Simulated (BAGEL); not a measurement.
# HF/3-21G (density fitting with cc-pvqz-jkfit) run of C4H4S (thiophene)

Aim: the energy change on altering one bond length of C4H4S (thiophene) at HF/3-21G (density fitting with cc-pvqz-jkfit), from 2 runs. 

The results are computed with BAGEL 1.2.2.

1 further run of the same task is left out (set aside as unsound or not needed). Runs told in other sessions of the task aren't counted.

**Experimental background.**

From NIST CCCBDB, for the gas: dipole moment 0.55 D.

How close the calculation comes is told below.

## 1. Starting point

C4H4S has 9 atoms, charge 0, and is taken as a singlet. SMILES: `c1ccsc1`. The coordinates come from a PBE0-D4/def2-TZVP relaxation.

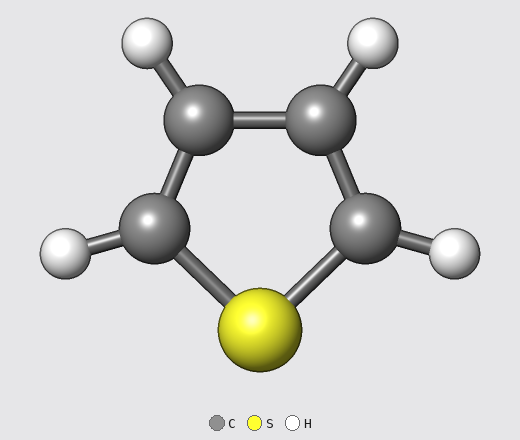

Viewed from a chosen angle; carbon grey, sulfur yellow, hydrogen white.

## 2. A single-point energy at HF/3-21G (density fitting with cc-pvqz-jkfit)

File input.json:

```json
{ "bagel": [

{
  "title": "molecule",
  "basis": "3-21g",
  "df_basis": "cc-pvqz-jkfit",
  "angstrom": true,
  "geometry": [
    { "atom": "C", "xyz": [    0.186540,    0.976610,    0.011980 ] },
    { "atom": "C", "xyz": [    0.967950,   -0.201570,    0.105640 ] },
    { "atom": "C", "xyz": [    0.212410,   -1.334510,    0.033830 ] },
    { "atom": "S", "xyz": [   -1.442710,   -0.968540,   -0.146990 ] },
    { "atom": "C", "xyz": [   -1.143300,    0.709570,   -0.128670 ] },
    { "atom": "H", "xyz": [    0.592310,    1.978910,    0.047300 ] },
    { "atom": "H", "xyz": [    2.043620,   -0.209320,    0.221250 ] },
    { "atom": "H", "xyz": [    0.542160,   -2.361140,    0.077720 ] },
    { "atom": "H", "xyz": [   -1.958980,    1.409980,   -0.222080 ] }
  ]
},
{
  "title": "hf"
},
{
  "title": "print",
  "file": "orbitals.molden",
  "orbitals": true
}

]}
```

Command:

```bash
BAGEL_NUM_THREADS=1 BAGEL input.json > input.out
```

What it wrote:

```text
* using 1 threads per process

  ===============================================================
  ===============================================================

  *** Geometry ***

  { "atom" : "C", "xyz" : [      0.352510,      1.845525,      0.022639 ] },
  { "atom" : "C", "xyz" : [      1.829160,     -0.380912,      0.199631 ] },
  { "atom" : "C", "xyz" : [      0.401397,     -2.521858,      0.063929 ] },
  { "atom" : "S", "xyz" : [     -2.726327,     -1.830275,     -0.277771 ] },
  { "atom" : "C", "xyz" : [     -2.160524,      1.340893,     -0.243151 ] },
  { "atom" : "H", "xyz" : [      1.119304,      3.739598,      0.089384 ] },
  { "atom" : "H", "xyz" : [      3.861882,     -0.395557,      0.418102 ] },
  { "atom" : "H", "xyz" : [      1.024534,     -4.461908,      0.146870 ] },
  { "atom" : "H", "xyz" : [     -3.701936,      2.664476,     -0.419670 ] },

  Number of auxiliary basis functions:      776

  Since a DF basis is specified, we compute 2- and 3-index integrals:
    o Being stored without compression. Storage requirement is 0.020 GB

  Number of basis functions:       57
  Number of electrons      :       44

    * METHOD: MOLECULE                             0.71

  *** RHF ***

  === Nuclear Repulsion ===
   203.8798328789

      * DIIS with orbital gradients will be used.

  === RHF iteration (3-21g) ===
      0       -548.39128711          0.01422400           0.10
      1       -548.45359556          0.00511764           0.09
      2       -548.46244135          0.00226135           0.09
      3       -548.46447274          0.00035235           0.10
      4       -548.46454940          0.00014141           0.09
      5       -548.46457296          0.00004651           0.09
      6       -548.46457653          0.00001436           0.09
      7       -548.46457678          0.00000346           0.09
      8       -548.46457679          0.00000089           0.10
      9       -548.46457679          0.00000037           0.09
     10       -548.46457679          0.00000015           0.09
     11       -548.46457679          0.00000004           0.09
     12       -548.46457679          0.00000001           0.10
     13       -548.46457679          0.00000001           0.10
    * SCF iteration converged.

    * Permanent dipole moment:
           (   -0.299599,    -0.201130,    -0.030516) a.u.

    * METHOD: HF                                   1.54

    * METHOD: PRINT                                0.01

  ===============================================================
```

Wall time 2.4 s (1 thread of Arm Neoverse V1, shared host); peak memory 0.12 GiB.

## 3. The distorted shape

File job.json:

```json
{ "bagel": [

{
  "title": "molecule",
  "basis": "3-21g",
  "df_basis": "cc-pvqz-jkfit",
  "angstrom": "true",
  "geometry": [
    { "atom": "C", "xyz": [   -0.300394,   -0.226174,   -0.030405 ] },
    { "atom": "C", "xyz": [    0.481016,   -1.404354,    0.063255 ] },
    { "atom": "C", "xyz": [   -0.274524,   -2.537294,   -0.008555 ] },
    { "atom": "S", "xyz": [   -1.929644,   -2.171324,   -0.189375 ] },
    { "atom": "C", "xyz": [   -1.630234,   -0.493214,   -0.171055 ] },
    { "atom": "H", "xyz": [    0.592310,    1.978910,    0.047300 ] },
    { "atom": "H", "xyz": [    1.556686,   -1.412104,    0.178865 ] },
    { "atom": "H", "xyz": [    0.055226,   -3.563924,    0.035335 ] },
    { "atom": "H", "xyz": [   -2.445914,    0.207196,   -0.264465 ] }
  ]
},
{
  "title": "hf"
},
{
  "title": "print",
  "file": "orbitals.molden",
  "orbitals": "true"
}

]}
```

Command:

```bash
BAGEL_NUM_THREADS=1 BAGEL job.json > job.out
```

What it wrote:

```text
* using 1 threads per process

  ===============================================================
  ===============================================================

  *** Geometry ***

  { "atom" : "C", "xyz" : [     -0.567662,     -0.427407,     -0.057457 ] },
  { "atom" : "C", "xyz" : [      0.908989,     -2.653844,      0.119535 ] },
  { "atom" : "C", "xyz" : [     -0.518775,     -4.794791,     -0.016167 ] },
  { "atom" : "S", "xyz" : [     -3.646499,     -4.103208,     -0.357867 ] },
  { "atom" : "C", "xyz" : [     -3.080696,     -0.932039,     -0.323247 ] },
  { "atom" : "H", "xyz" : [      1.119304,      3.739598,      0.089384 ] },
  { "atom" : "H", "xyz" : [      2.941710,     -2.668490,      0.338006 ] },
  { "atom" : "H", "xyz" : [      0.104362,     -6.734840,      0.066773 ] },
  { "atom" : "H", "xyz" : [     -4.622108,      0.391544,     -0.499766 ] },

  Number of auxiliary basis functions:      776

  Since a DF basis is specified, we compute 2- and 3-index integrals:
    o Being stored without compression. Storage requirement is 0.020 GB

  Number of basis functions:       57
  Number of electrons      :       44

    * METHOD: MOLECULE                             0.64

  *** RHF ***

  === Nuclear Repulsion ===
   200.2537134602

      * DIIS with orbital gradients will be used.

  === RHF iteration (3-21g) ===
      0       -548.13486492          0.01507833           0.10
      1       -548.20342535          0.00906045           0.10
      2       -548.22873930          0.00321259           0.10
      3       -548.23282053          0.00062754           0.10
      4       -548.23302033          0.00021383           0.09
      5       -548.23306144          0.00007391           0.09
      6       -548.23306703          0.00003413           0.10
      7       -548.23306810          0.00001663           0.09
      8       -548.23306835          0.00000414           0.09
      9       -548.23306836          0.00000239           0.11
     10       -548.23306837          0.00000123           0.10
     11       -548.23306837          0.00000053           0.09
     12       -548.23306837          0.00000017           0.10
     13       -548.23306837          0.00000011           0.10
     14       -548.23306837          0.00000004           0.10
     15       -548.23306837          0.00000002           0.09
     16       -548.23306837          0.00000001           0.09
    * SCF iteration converged.

    * Permanent dipole moment:
           (   -0.091753,     0.316200,    -0.012456) a.u.

    * METHOD: HF                                   1.84

    * METHOD: PRINT                                0.01

  ===============================================================
```

It took 2.6 s on 1 thread of Arm Neoverse V1, shared host; peak memory 0.12 GiB.

## 4. Summary of results

At HF/3-21G (density fitting with cc-pvqz-jkfit):

```
                                                         quantity          value
                                        first shape: total energy  -548.46458 Eh
                                       first shape: dipole moment         0.92 D
                                         first shape: HOMO energy       -9.08 eV
                                         first shape: LUMO energy        3.59 eV
                                       first shape: HOMO–LUMO gap       12.67 eV
                                    distorted shape: total energy  -548.23307 Eh
                                   distorted shape: dipole moment         0.84 D
                                     distorted shape: HOMO energy       -9.47 eV
                                     distorted shape: LUMO energy        0.16 eV
                                   distorted shape: HOMO–LUMO gap        9.63 eV
energy change with the C1–H6 bond stretched from 1.082 to 2.380 Å       6.300 eV
```

One bond (distorted shape) is far stretched, which a spin-restricted single reference describes badly; a broken-symmetry solution may lie lower. With the C1–H6 bond stretched from 1.082 to 2.380 Å the energy rises by 6.30 eV (145 kcal/mol). The first shape isn't relaxed at this level, so the change isn't measured from a minimum. A restricted reference can't describe the breaking bond well at this length. Experiment gives 0.55 D for the dipole moment (NIST CCCBDB), so the computed value is 0.37 D (67 %) too high.
